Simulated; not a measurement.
**Run report: SiHBrOF₂, molecular dynamics (part 1 of 2)**

SiHBrOF₂, SMILES O[Si](F)(F)Br, computed with RKS BLYP-d4/def2-SVP.

The geometry comes from this level: PBE0-D4/def2-TZVP.

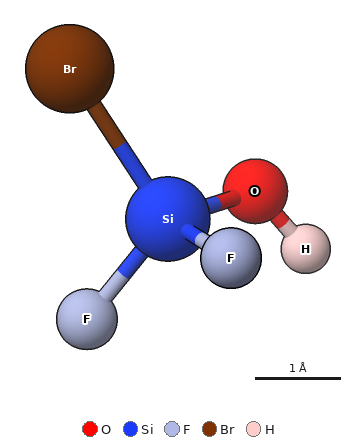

**Figure 1.** The input geometry (ball-and-stick view, seen at a tilt).

**Input file**
```yaml
crystal:
  periodic: [false, false, false]
  atoms:
    - {symbol: O, position_ang: [-0.901418, 0.400971, 0.829396]}
    - {symbol: Si, position_ang: [0.237408, -0.050143, -0.214596]}
    - {symbol: F, position_ang: [1.295542, -1.003600, 0.463217]}
    - {symbol: F, position_ang: [-0.373717, -0.872731, -1.413807]}
    - {symbol: Br, position_ang: [1.224900, 1.728249, -0.968355]}
    - {symbol: H, position_ang: [-1.440615, -0.266844, 1.257846]}
basis:
  gaussian: {orbitals: def2-SVP}
hamiltonian: {xc: {name: BLYP}, dispersion: d4}
md: {timestep: 1 fs, n_steps: 50, ensemble: nvt_nose_hoover, temperature: 500, initial_velocities: maxwell_boltzmann, seed: 251}
```

Launched with:
```bash
dft run in.yaml --threads 4 --pin off --events-out ev --progress --plain --max-ram 10444MiB
```

**Log**
```
Functional definition: BLYP
  name "BLYP"
  cite "Becke, Phys. Rev. A 38, 3098 (1988) doi:10.1103/PhysRevA.38.3098"
  cite "Lee, Yang & Parr, Phys. Rev. B 37, 785 (1988) doi:10.1103/PhysRevB.37.785"
  parameter beta = 0.0042
  parameter a = 0.04918
  parameter b = 0.132
  parameter c = 0.2533
  parameter d = 0.349
  exchange = b88_x(beta = beta)
  correlation = lyp_c(a = a, b = b, c = c, d = d)
1038 factors; their error is unknown
mean field evaluation 1: about -85401.6519 eV, gradient 7.1e1 eV
mean field evaluation 2: about -85376.4630 eV, gradient 1.4e2 eV
mean field evaluation 4: about -85409.5387 eV, gradient 9.3e0 eV
mean field evaluation 8: about -85409.5650 eV, gradient 1.0e-1 eV
mean field evaluation 16: about -85409.5650 eV, gradient 6.2e-5 eV
mean field -85409.56502937 eV, -3138.7436221467 hartree, gradient 6.2e-5 eV, S^2 0.000000; 0 other end points of the search recorded, 0 dependent functions left out
the calculation of the forces begins
reference -85409.56530920 eV, -3138.7436324305 hartree; 38, 38 occupied and 59, 59 virtual orbitals, 1038 factors
md step     0: t =     0.00 fs  T =   500.0 K  F+E_penalty+E_count = -85409.91535053 eV  E_kin = 0.258520 eV  conserved = -85409.65683053 eV  (25 SCF iters)
these checks for a lower state are left out or cut short: starts, cluster_reference, orbital_swaps, neighbouring_geometries, increment
1038 factors; their error is unknown
mean field -85409.55921834 eV, -3138.7434085955 hartree, gradient 7.3e-5 eV, S^2 0.000000; 0 other end points of the search recorded, 0 dependent functions left out
the calculation of the forces begins
reference -85409.55949976 eV, -3138.7434189376 hartree; 38, 38 occupied and 59, 59 virtual orbitals, 1038 factors
md step     1: t =     1.00 fs  T =   488.3 K  F+E_penalty+E_count = -85409.90938491 eV  E_kin = 0.252495 eV  conserved = -85409.65689002 eV  (26 SCF iters, 3 dispersion substeps)
[... from here on the SCF iterations and repeated set-up lines of each step are left out, up to the last step ...]
md step     2: t =     2.00 fs  T =   431.4 K  F+E_penalty+E_count = -85409.87697066 eV  E_kin = 0.223025 eV  conserved = -85409.65394718 eV  (26 SCF iters, 3 dispersion substeps)
md step     3: t =     3.00 fs  T =   403.4 K  F+E_penalty+E_count = -85409.86112606 eV  E_kin = 0.208595 eV  conserved = -85409.65253998 eV  (26 SCF iters, 3 dispersion substeps)
md step     4: t =     4.00 fs  T =   444.0 K  F+E_penalty+E_count = -85409.88364311 eV  E_kin = 0.229551 eV  conserved = -85409.65411620 eV  (27 SCF iters, 3 dispersion substeps)
md step     5: t =     5.00 fs  T =   508.5 K  F+E_penalty+E_count = -85409.92002278 eV  E_kin = 0.262937 eV  conserved = -85409.65713262 eV  (27 SCF iters, 3 dispersion substeps)
md step     6: t =     6.00 fs  T =   521.6 K  F+E_penalty+E_count = -85409.92647066 eV  E_kin = 0.269668 eV  conserved = -85409.65687267 eV  (27 SCF iters, 3 dispersion substeps)
md step     7: t =     7.00 fs  T =   495.6 K  F+E_penalty+E_count = -85409.90867807 eV  E_kin = 0.256241 eV  conserved = -85409.65252869 eV  (26 SCF iters, 3 dispersion substeps)
md step     8: t =     8.00 fs  T =   520.0 K  F+E_penalty+E_count = -85409.92232982 eV  E_kin = 0.268873 eV  conserved = -85409.65356978 eV  (26 SCF iters, 3 dispersion substeps)
md step     9: t =     9.00 fs  T =   574.1 K  F+E_penalty+E_count = -85409.95435407 eV  E_kin = 0.296821 eV  conserved = -85409.65766710 eV  (27 SCF iters, 3 dispersion substeps)
md step    10: t =    10.00 fs  T =   567.8 K  F+E_penalty+E_count = -85409.95018931 eV  E_kin = 0.293583 eV  conserved = -85409.65675378 eV  (27 SCF iters, 3 dispersion substeps)
md step    11: t =    11.00 fs  T =   515.0 K  F+E_penalty+E_count = -85409.92001672 eV  E_kin = 0.266294 eV  conserved = -85409.65387617 eV  (26 SCF iters, 3 dispersion substeps)
md step    12: t =    12.00 fs  T =   490.0 K  F+E_penalty+E_count = -85409.90624377 eV  E_kin = 0.253339 eV  conserved = -85409.65306149 eV  (26 SCF iters, 3 dispersion substeps)
md step    13: t =    13.00 fs  T =   515.7 K  F+E_penalty+E_count = -85409.92152101 eV  E_kin = 0.266631 eV  conserved = -85409.65505075 eV  (27 SCF iters, 3 dispersion substeps)
md step    14: t =    14.00 fs  T =   537.3 K  F+E_penalty+E_count = -85409.93530849 eV  E_kin = 0.277790 eV  conserved = -85409.65768144 eV  (27 SCF iters, 3 dispersion substeps)
md step    15: t =    15.00 fs  T =   491.9 K  F+E_penalty+E_count = -85409.91048363 eV  E_kin = 0.254345 eV  conserved = -85409.65630088 eV  (27 SCF iters, 3 dispersion substeps)
md step    16: t =    16.00 fs  T =   418.1 K  F+E_penalty+E_count = -85409.86821201 eV  E_kin = 0.216165 eV  conserved = -85409.65220981 eV  (28 SCF iters, 3 dispersion substeps)
md step    17: t =    17.00 fs  T =   400.6 K  F+E_penalty+E_count = -85409.86113156 eV  E_kin = 0.207103 eV  conserved = -85409.65419818 eV  (28 SCF iters, 3 dispersion substeps)
md step    18: t =    18.00 fs  T =   401.1 K  F+E_penalty+E_count = -85409.86468346 eV  E_kin = 0.207410 eV  conserved = -85409.65745796 eV  (29 SCF iters, 3 dispersion substeps)
md step    19: t =    19.00 fs  T =   344.9 K  F+E_penalty+E_count = -85409.83407102 eV  E_kin = 0.178350 eV  conserved = -85409.65592777 eV  (29 SCF iters, 3 dispersion substeps)
md step    20: t =    20.00 fs  T =   262.0 K  F+E_penalty+E_count = -85409.78845690 eV  E_kin = 0.135439 eV  conserved = -85409.65325137 eV  (29 SCF iters, 3 dispersion substeps)
md step    21: t =    21.00 fs  T =   222.7 K  F+E_penalty+E_count = -85409.76764243 eV  E_kin = 0.115154 eV  conserved = -85409.65275636 eV  (28 SCF iters, 3 dispersion substeps)
md step    22: t =    22.00 fs  T =   241.4 K  F+E_penalty+E_count = -85409.77934078 eV  E_kin = 0.124813 eV  conserved = -85409.65484093 eV  (28 SCF iters, 3 dispersion substeps)
md step    23: t =    23.00 fs  T =   261.0 K  F+E_penalty+E_count = -85409.79185622 eV  E_kin = 0.134963 eV  conserved = -85409.65726981 eV  (28 SCF iters, 3 dispersion substeps)
md step    24: t =    24.00 fs  T =   225.4 K  F+E_penalty+E_count = -85409.77177832 eV  E_kin = 0.116534 eV  conserved = -85409.65569375 eV  (28 SCF iters, 3 dispersion substeps)
md step    25: t =    25.00 fs  T =   178.7 K  F+E_penalty+E_count = -85409.74376600 eV  E_kin = 0.092397 eV  conserved = -85409.65189053 eV  (29 SCF iters, 3 dispersion substeps)
md step    26: t =    26.00 fs  T =   201.1 K  F+E_penalty+E_count = -85409.75743514 eV  E_kin = 0.103971 eV  conserved = -85409.65406667 eV  (29 SCF iters, 3 dispersion substeps)
md step    27: t =    27.00 fs  T =   248.6 K  F+E_penalty+E_count = -85409.78508514 eV  E_kin = 0.128543 eV  conserved = -85409.65725509 eV  (29 SCF iters, 3 dispersion substeps)
md step    28: t =    28.00 fs  T =   244.5 K  F+E_penalty+E_count = -85409.78142823 eV  E_kin = 0.126433 eV  conserved = -85409.65584132 eV  (29 SCF iters, 3 dispersion substeps)
md step    29: t =    29.00 fs  T =   214.5 K  F+E_penalty+E_count = -85409.76322308 eV  E_kin = 0.110893 eV  conserved = -85409.65331292 eV  (29 SCF iters, 3 dispersion substeps)
md step    30: t =    30.00 fs  T =   224.2 K  F+E_penalty+E_count = -85409.76766837 eV  E_kin = 0.115927 eV  conserved = -85409.65286848 eV  (30 SCF iters, 3 dispersion substeps)
md step    31: t =    31.00 fs  T =   286.1 K  F+E_penalty+E_count = -85409.80159104 eV  E_kin = 0.147943 eV  conserved = -85409.65495797 eV  (29 SCF iters, 3 dispersion substeps)
md step    32: t =    32.00 fs  T =   343.3 K  F+E_penalty+E_count = -85409.83340026 eV  E_kin = 0.177519 eV  conserved = -85409.65743152 eV  (29 SCF iters, 3 dispersion substeps)
md step    33: t =    33.00 fs  T =   339.2 K  F+E_penalty+E_count = -85409.82948786 eV  E_kin = 0.175390 eV  conserved = -85409.65592100 eV  (29 SCF iters, 3 dispersion substeps)
md step    34: t =    34.00 fs  T =   317.1 K  F+E_penalty+E_count = -85409.81403282 eV  E_kin = 0.163961 eV  conserved = -85409.65216890 eV  (28 SCF iters, 3 dispersion substeps)
md step    35: t =    35.00 fs  T =   355.0 K  F+E_penalty+E_count = -85409.83569230 eV  E_kin = 0.183536 eV  conserved = -85409.65454678 eV  (29 SCF iters, 3 dispersion substeps)
md step    36: t =    36.00 fs  T =   403.9 K  F+E_penalty+E_count = -85409.86391996 eV  E_kin = 0.208851 eV  conserved = -85409.65780376 eV  (26 SCF iters, 3 dispersion substeps)
md step    37: t =    37.00 fs  T =   386.3 K  F+E_penalty+E_count = -85409.85280809 eV  E_kin = 0.199752 eV  conserved = -85409.65615950 eV  (26 SCF iters, 3 dispersion substeps)
md step    38: t =    38.00 fs  T =   334.5 K  F+E_penalty+E_count = -85409.82290967 eV  E_kin = 0.172964 eV  conserved = -85409.65339499 eV  (27 SCF iters, 3 dispersion substeps)
md step    39: t =    39.00 fs  T =   321.4 K  F+E_penalty+E_count = -85409.81534126 eV  E_kin = 0.166196 eV  conserved = -85409.65292104 eV  (29 SCF iters, 3 dispersion substeps)
md step    40: t =    40.00 fs  T =   360.4 K  F+E_penalty+E_count = -85409.83741429 eV  E_kin = 0.186360 eV  conserved = -85409.65518396 eV  (27 SCF iters, 3 dispersion substeps)
md step    41: t =    41.00 fs  T =   390.6 K  F+E_penalty+E_count = -85409.85501157 eV  E_kin = 0.201956 eV  conserved = -85409.65758759 eV  (27 SCF iters, 3 dispersion substeps)
md step    42: t =    42.00 fs  T =   359.4 K  F+E_penalty+E_count = -85409.83611545 eV  E_kin = 0.185799 eV  conserved = -85409.65526005 eV  (29 SCF iters, 3 dispersion substeps)
md step    43: t =    43.00 fs  T =   327.4 K  F+E_penalty+E_count = -85409.81544807 eV  E_kin = 0.169297 eV  conserved = -85409.65148317 eV  (29 SCF iters, 3 dispersion substeps)
md step    44: t =    44.00 fs  T =   371.3 K  F+E_penalty+E_count = -85409.84105366 eV  E_kin = 0.191959 eV  conserved = -85409.65483695 eV  (29 SCF iters, 3 dispersion substeps)
md step    45: t =    45.00 fs  T =   423.9 K  F+E_penalty+E_count = -85409.87051976 eV  E_kin = 0.219179 eV  conserved = -85409.65756115 eV  (28 SCF iters, 3 dispersion substeps)
md step    46: t =    46.00 fs  T =   417.9 K  F+E_penalty+E_count = -85409.86452777 eV  E_kin = 0.216078 eV  conserved = -85409.65518668 eV  (28 SCF iters, 3 dispersion substeps)
md step    47: t =    47.00 fs  T =   404.2 K  F+E_penalty+E_count = -85409.85440517 eV  E_kin = 0.208998 eV  conserved = -85409.65265759 eV  (28 SCF iters, 3 dispersion substeps)
md step    48: t =    48.00 fs  T =   450.2 K  F+E_penalty+E_count = -85409.87804720 eV  E_kin = 0.232752 eV  conserved = -85409.65308961 eV  (29 SCF iters, 3 dispersion substeps)
md step    49: t =    49.00 fs  T =   543.5 K  F+E_penalty+E_count = -85409.92874510 eV  E_kin = 0.281021 eV  conserved = -85409.65615899 eV  (28 SCF iters, 3 dispersion substeps)
these checks for a lower state are left out or cut short: starts, cluster_reference, orbital_swaps, neighbouring_geometries, increment
1038 factors; their error is unknown
mean field -85409.61455803 eV, -3138.7454422915 hartree, gradient 8.9e-5 eV, S^2 0.000000; 0 other end points of the search recorded, 0 dependent functions left out
the calculation of the forces begins
reference -85409.61483792 eV, -3138.7454525774 hartree; 38, 38 occupied and 59, 59 virtual orbitals, 1038 factors
1038 factors; their error is unknown
mean field -85409.61455803 eV, -3138.7454422915 hartree, gradient 8.9e-5 eV, S^2 0.000000; 1 other end points of the search recorded, 0 dependent functions left out
the calculation of the forces begins
reference -85409.61483792 eV, -3138.7454525774 hartree; 38, 38 occupied and 59, 59 virtual orbitals, 1038 factors
md step    50: t =    50.00 fs  T =   603.9 K  F+E_penalty+E_count = -85409.96096571 eV  E_kin = 0.312215 eV  conserved = -85409.65792411 eV  (28 SCF iters, 3 dispersion substeps)
```

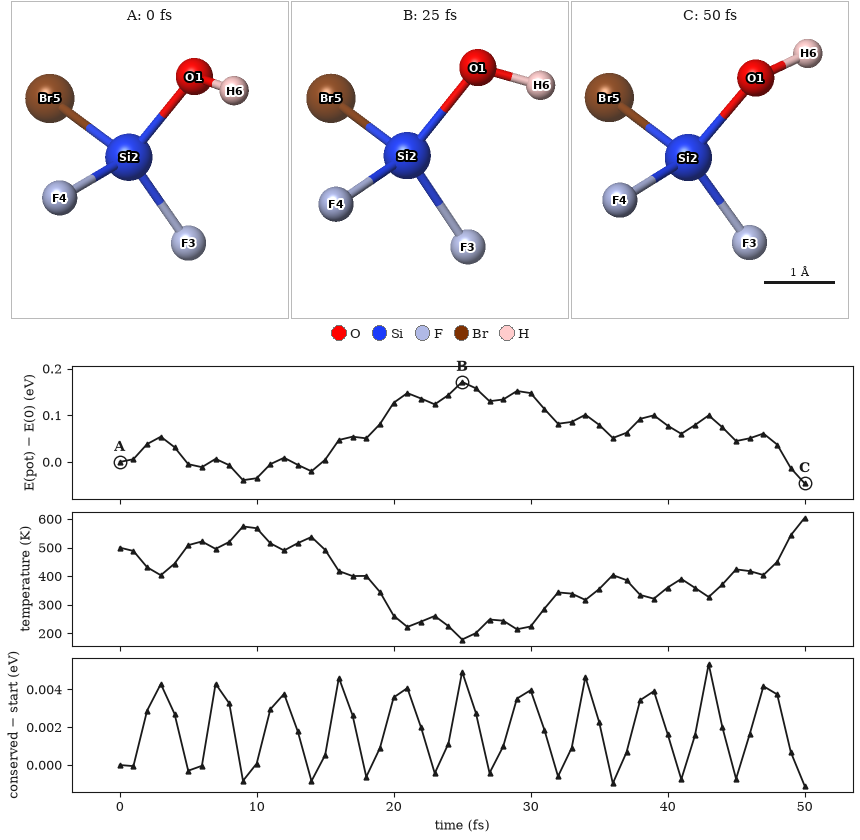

**Figure 2.** Frames of the molecular dynamics (ball-and-stick, seen at a tilt) above the curves, on which the letters mark them. The trajectory kept here has 51 frames over 50 fs. The temperature starts at 500 K, ranges from 179 to 604 K and averages 348 K over the second half. The potential energy ends 0.046 eV below its first value. The conserved quantity stays within 0.0064 eV. After an unweighted best fit of the last frame on the first, the root-mean-square displacement is 0.42 Å, and H6 has moved furthest (0.76 Å).

```
Total energy: -85409.96124561 eV, -3138.7581828251 hartree
Atom 0 at    -0.929049     0.346816     0.821488 Å, force    -1.284932    -0.084520     0.256174 eV/Å
Atom 1 at     0.206204    -0.080531    -0.235896 Å, force     0.428277     0.441484    -0.852118 eV/Å
Atom 2 at     1.291441    -1.004688     0.477669 Å, force     0.812390    -0.667895     0.380178 eV/Å
Atom 3 at    -0.417150    -0.951533    -1.448793 Å, force    -0.103810     0.267417     0.131404 eV/Å
Atom 4 at     1.243366     1.756147    -0.959670 Å, force     0.015724    -0.122331    -0.192821 eV/Å
Atom 5 at    -0.700561     0.733675     1.675409 Å, force     0.132351     0.165844     0.277184 eV/Å
Dipole moment:    -0.043943     0.218879     0.378479 e Å
```

**Trajectory as extended XYZ (Å, eV, eV/Å), 51 frames, from step=0 to step=50**
```
6
Properties=species:S:1:pos:R:3:forces:R:3 step=0 time_fs=0.0 energy=-85409.91535 temperature=500.0
O    -0.9014    0.4010    0.8294   -0.5423   0.9076   0.5485
Si    0.2374   -0.0501   -0.2146    0.1446   1.0553  -0.0553
F     1.2955   -1.0036    0.4632    1.2335  -1.1003   0.7950
F    -0.3737   -0.8727   -1.4138   -0.7163  -0.9473  -1.3975
Br    1.2249    1.7282   -0.9684    0.3208   0.5986  -0.2433
H    -1.4406   -0.2668    1.2578   -0.4404  -0.5139   0.3526
6
Properties=species:S:1:pos:R:3:forces:R:3 step=1 time_fs=1.0 energy=-85409.90939 temperature=488.3
O    -0.8995    0.4064    0.8278   -1.3829  -0.0083   1.2640
Si    0.2367   -0.0507   -0.2143   -0.0474   1.0541  -0.2694
F     1.2942   -0.9993    0.4590    1.3863  -1.2461   0.9049
F    -0.3719   -0.8769   -1.4172   -0.6645  -0.8587  -1.2809
Br    1.2246    1.7273   -0.9670    0.3225   0.6192  -0.2618
H    -1.4349   -0.2692    1.3118    0.3860   0.4397  -0.3568
6
Properties=species:S:1:pos:R:3:forces:R:3 step=2 time_fs=2.0 energy=-85409.87697 temperature=431.4
O    -0.8985    0.4119    0.8269   -1.8960  -0.6074   1.8181
Si    0.2359   -0.0508   -0.2141   -0.2361   1.0173  -0.4651
F     1.2935   -0.9955    0.4553    1.5012  -1.3581   0.9914
F    -0.3705   -0.8815   -1.4211   -0.6007  -0.7492  -1.1324
Br    1.2244    1.7265   -0.9657    0.3250   0.6407  -0.2812
H    -1.4255   -0.2673    1.3623    0.9066   1.0567  -0.9308
6
Properties=species:S:1:pos:R:3:forces:R:3 step=3 time_fs=3.0 energy=-85409.86113 temperature=403.4
O    -0.8986    0.4170    0.8271   -1.9898  -0.7950   2.0206
Si    0.2351   -0.0507   -0.2141   -0.4179   0.9598  -0.6260
F     1.2936   -0.9925    0.4521    1.5686  -1.4293   1.0512
F    -0.3693   -0.8866   -1.4257   -0.5296  -0.6231  -0.9576
Br    1.2242    1.7257   -0.9644    0.3279   0.6611  -0.3011
H    -1.4074   -0.2552    1.4039    1.0409   1.2265  -1.1872
6
Properties=species:S:1:pos:R:3:forces:R:3 step=4 time_fs=4.0 energy=-85409.88364 temperature=444.0
O    -0.8999    0.4216    0.8286   -1.6962  -0.5940   1.7926
Si    0.2341   -0.0501   -0.2142   -0.5871   0.8869  -0.7421
F     1.2945   -0.9902    0.4494    1.5823  -1.4555   1.0820
F    -0.3684   -0.8919   -1.4308   -0.4551  -0.4847  -0.7634
Br    1.2240    1.7250   -0.9632    0.3312   0.6796  -0.3215
H    -1.3794   -0.2315    1.4341    0.8249   0.9677  -1.0476
6
Properties=species:S:1:pos:R:3:forces:R:3 step=5 time_fs=5.0 energy=-85409.92002 temperature=508.5
O    -0.9023    0.4259    0.8311   -1.0744  -0.0210   1.0805
Si    0.2330   -0.0493   -0.2147   -0.7339   0.7932  -0.8111
F     1.2962   -0.9887    0.4472    1.5406  -1.4349   1.0822
F    -0.3678   -0.8975   -1.4362   -0.3798  -0.3387  -0.5577
Br    1.2238    1.7244   -0.9620    0.3345   0.6964  -0.3420
H    -1.3434   -0.1985    1.4543    0.3130   0.3049  -0.4519
6
Properties=species:S:1:pos:R:3:forces:R:3 step=6 time_fs=6.0 energy=-85409.92647 temperature=521.6
O    -0.9052    0.4301    0.8343   -0.2974   0.7885  -0.0173
Si    0.2315   -0.0482   -0.2154   -0.8451   0.6655  -0.8371
F     1.2986   -0.9878    0.4456    1.4466  -1.3690   1.0516
F    -0.3673   -0.9032   -1.4419   -0.3056  -0.1901  -0.3493
Br    1.2238    1.7239   -0.9609    0.3377   0.7126  -0.3627
H    -1.3045   -0.1625    1.4702   -0.3362  -0.6075   0.5148
6
Properties=species:S:1:pos:R:3:forces:R:3 step=7 time_fs=7.0 energy=-85409.90868 temperature=495.6
O    -0.9084    0.4348    0.8375    0.2427   1.3623  -0.9627
Si    0.2298   -0.0469   -0.2164   -0.9071   0.4893  -0.8275
F     1.3018   -0.9877    0.4445    1.3076  -1.2630   0.9911
F    -0.3670   -0.9090   -1.4478   -0.2334  -0.0441  -0.1472
Br    1.2237    1.7235   -0.9597    0.3413   0.7297  -0.3838
H    -1.2687   -0.1324    1.4910   -0.7511  -1.2741   1.3302
6
Properties=species:S:1:pos:R:3:forces:R:3 step=8 time_fs=8.0 energy=-85409.92233 temperature=520.0
O    -0.9114    0.4404    0.8400    0.2109   1.1679  -0.9995
Si    0.2278   -0.0454   -0.2177   -0.9123   0.2605  -0.7888
F     1.3057   -0.9882    0.4440    1.1333  -1.1243   0.9041
F    -0.3668   -0.9149   -1.4538   -0.1643   0.0943   0.0414
Br    1.2237    1.7231   -0.9587    0.3458   0.7486  -0.4060
H    -1.2402   -0.1145    1.5246   -0.6134  -1.1470   1.2488
6
Properties=species:S:1:pos:R:3:forces:R:3 step=9 time_fs=9.0 energy=-85409.95435 temperature=574.1
O    -0.9143    0.4466    0.8420   -0.1978   0.3631  -0.1466
Si    0.2254   -0.0438   -0.2192   -0.8647  -0.0069  -0.7234
F     1.3102   -0.9893    0.4439    0.9314  -0.9602   0.7956
F    -0.3667   -0.9207   -1.4598   -0.1002   0.2225   0.2136
Br    1.2237    1.7229   -0.9577    0.3509   0.7682  -0.4284
H    -1.2175   -0.1075    1.5701   -0.1197  -0.3867   0.2892
6
Properties=species:S:1:pos:R:3:forces:R:3 step=10 time_fs=10.0 energy=-85409.95019 temperature=567.8
O    -0.9173    0.4531    0.8439   -0.5507  -0.4466   0.8485
Si    0.2228   -0.0423   -0.2210   -0.7788  -0.2852  -0.6321
F     1.3151   -0.9908    0.4442    0.7080  -0.7776   0.6725
F    -0.3666   -0.9264   -1.4656   -0.0434   0.3401   0.3700
Br    1.2238    1.7227   -0.9567    0.3550   0.7856  -0.4496
H    -1.1960   -0.1043    1.6183    0.3099   0.3838  -0.8093
6
Properties=species:S:1:pos:R:3:forces:R:3 step=11 time_fs=11.0 energy=-85409.92002 temperature=515.0
O    -0.9207    0.4593    0.8463   -0.6606  -0.9403   1.4552
Si    0.2199   -0.0408   -0.2230   -0.6726  -0.5462  -0.5172
F     1.3204   -0.9928    0.4448    0.4693  -0.5837   0.5419
F    -0.3666   -0.9319   -1.4713    0.0043   0.4470   0.5122
Br    1.2239    1.7227   -0.9558    0.3569   0.7976  -0.4683
H    -1.1715   -0.0973    1.6588    0.5028   0.8256  -1.5238
6
Properties=species:S:1:pos:R:3:forces:R:3 step=12 time_fs=12.0 energy=-85409.90624 temperature=490.0
O    -0.9244    0.4649    0.8496   -0.5427  -1.0896   1.5267
Si    0.2168   -0.0395   -0.2252   -0.5598  -0.7703  -0.3838
F     1.3259   -0.9951    0.4457    0.2223  -0.3858   0.4099
F    -0.3666   -0.9373   -1.4767    0.0418   0.5433   0.6408
Br    1.2241    1.7227   -0.9549    0.3561   0.8022  -0.4838
H    -1.1422   -0.0825    1.6848    0.4823   0.9003  -1.7098
```

Time and hardware: the run behind this (6 atoms in its input) took 45 s on 4 threads of Arm Neoverse V1. The host was shared with other jobs. The program was a development build.
